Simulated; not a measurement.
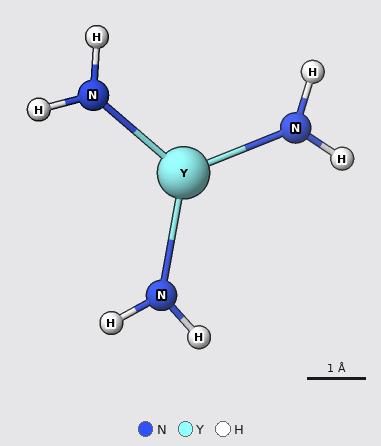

Figure 1. The input geometry (ball-and-stick view, seen at an oblique angle). Sticks mark near contacts. Bond lengths as drawn: H–N 1.01 Å and N–Y 2.15 Å.

## YN3H6: single-point calculation

YN3H6, SMILES [NH2][Y]([NH2])[NH2], computed with RKS CAM-B3LYP-D4/def2-TZVPP.

The geometry comes from this level: PBE0-D4/def2-TZVP.

## The input
```yaml
crystal:
  periodic: [false, false, false]
  atoms:
    - {symbol: N, position_ang: [-1.676294, 0.898828, -1.008852]}
    - {symbol: Y, position_ang: [-0.000553, -0.000447, 0.001284]}
    - {symbol: N, position_ang: [0.514646, -2.054758, -0.387777]}
    - {symbol: N, position_ang: [1.161809, 1.155742, 1.397504]}
    - {symbol: H, position_ang: [-2.291778, 0.457522, -1.682459]}
    - {symbol: H, position_ang: [-2.011545, 1.850069, -0.908767]}
    - {symbol: H, position_ang: [1.276320, -2.582543, 0.022802]}
    - {symbol: H, position_ang: [0.044695, -2.692365, -1.020167]}
    - {symbol: H, position_ang: [1.967044, 0.843763, 1.928052]}
    - {symbol: H, position_ang: [1.015646, 2.124179, 1.658379]}
basis:
  gaussian: {orbitals: def2-TZVPP}
hamiltonian: {xc: {name: CAM-B3LYP}, dispersion: d4}
output: {orbitals: {seedname: orbitals}}
```

Run on 4 threads of Arm Neoverse V1, 23 GiB of memory available, shared host.

Command:
```bash
dft run in.yaml --threads 4 --pin off --events-out ev --progress --plain --max-ram 10444MiB
```

## The program's output
```
Functional definition: CAM-B3LYP
  name "CAM-B3LYP"
  cite "Yanai, Tew & Handy, Chem. Phys. Lett. 393, 51 (2004) doi:10.1016/j.cplett.2004.06.011"
  cite "Iikura, Tsuneda, Yanai & Hirao, J. Chem. Phys. 115, 3540 (2001) doi:10.1063/1.1383587"
  cite "Becke, Phys. Rev. A 38, 3098 (1988) doi:10.1103/PhysRevA.38.3098"
  cite "Lee, Yang & Parr, Phys. Rev. B 37, 785 (1988) doi:10.1103/PhysRevB.37.785"
  cite "Vosko, Wilk & Nusair, Can. J. Phys. 58, 1200 (1980) doi:10.1139/p80-159"
  parameter alpha = 0.19
  parameter beta = 0.46
  parameter omega = 0.33/bohr
  parameter ac = 0.81
  # Exact exchange under (alpha + beta erf(omega r))/r, Becke's under what is left of 1/r.
  exchange = (1 - alpha - beta)*b88_x + beta*b88_x_sr(omega) + alpha*exact_x + beta*exact_x_lr(omega)
  correlation = (1 - ac)*vwn5_c + ac*lyp_c
1186 factors; their error is unknown
384 factors; integrals over basis functions are off by at most 3.5e-5 eV
mean field evaluation 1: about -5590.8489 eV, gradient 1.1e2 eV
mean field evaluation 2: about -5565.1013 eV, gradient 1.5e2 eV
mean field evaluation 4: about -5612.8235 eV, gradient 3.0e0 eV
mean field evaluation 8: about -5612.8472 eV, gradient 4.0e-2 eV
mean field evaluation 16: about -5612.8668 eV, gradient 3.1e-5 eV
mean field -5612.86682723 eV, -206.2690513628 hartree, gradient 3.1e-5 eV, S^2 0.000000; 0 other end points of the search recorded, 0 dependent functions left out
reference -5612.86697804 eV, -206.2690569051 hartree; 19, 19 occupied and 214, 214 virtual orbitals, 1186 factors
Total energy: -5612.99930426 eV, -206.2739198039 hartree
```

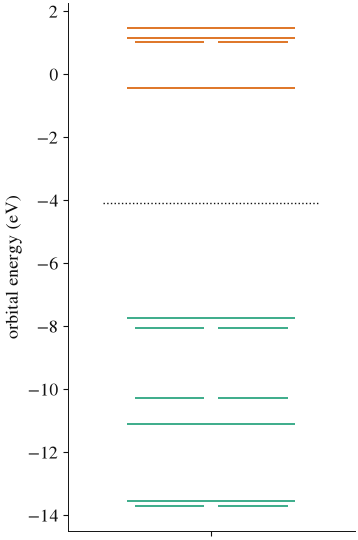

Figure 2. Orbital energies near the frontier; the dotted line parts filled from empty levels, and levels within 0.02 eV of each other stand side by side. Highest filled −7.75 eV, lowest empty −0.45 eV, 7.30 eV apart.

## Results in brief

```tsv
quantity	value
outcome	converged
total energy	−5612.9993 eV
mean-field energy	−5612.8670 eV
dispersion energy	−0.1323 eV
SCF solution under orbital rotations	stable
HOMO	−7.75 eV
LUMO	−0.45 eV
wall time	2.7 s (CPU time 9.6 s)
peak memory	0.52 GiB
```
